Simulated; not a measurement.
# The band structure of MoTe₂, by element

Two layers of MoTe₂, a = 3.439 Å in the plane. Calculated with the PBEsol functional and spin–orbit coupling (a plane-wave cutoff of 420 eV and 12 × 12 × 1 k-points). The size of the dots shows how much of each state lies on each element, as shares of the weight projected on atoms.

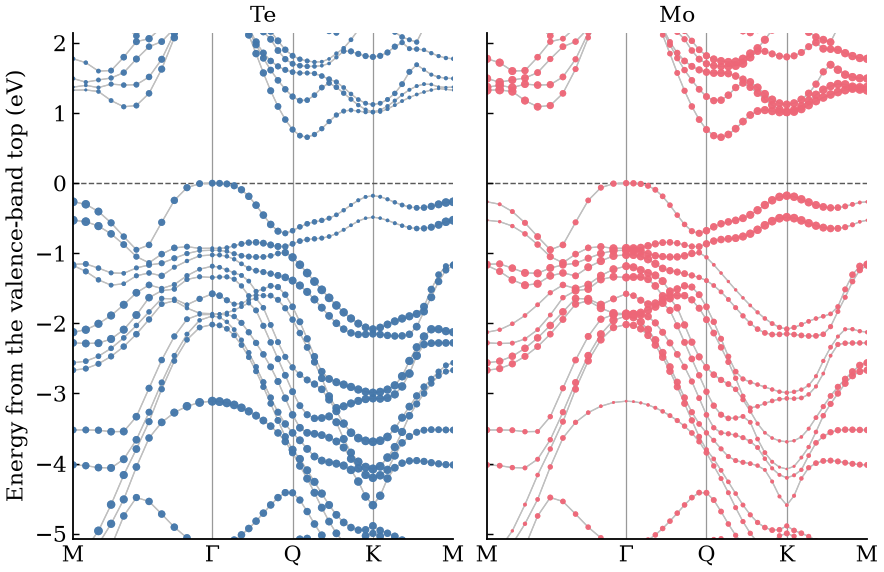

At the valence-band top, at Γ, 54 % of the weight lies on Te and 46 % on Mo. At the conduction-band bottom, between Q and K (about 18 % of the way from Q), 65 % of the weight lies on Mo and 35 % on Te. On the lines shown, the highest filled state is at Γ, the lowest empty one between Q and K (about 18 % of the way from Q). The gap between them is 0.66 eV and indirect; the smallest vertical gap is 1.19 eV, at K. Gaps from PBEsol tend to fall short of measured ones, often by a third or more.

Cost of the run (SCF, fields at the nuclei and bands, PBEsol+D3(BJ), spin-orbit, Te2Mo, 6 atoms, k-mesh 12×12×1, cutoff 420 eV): 2.8 min of wall time on 4 threads of Arm Neoverse V2, shared host.
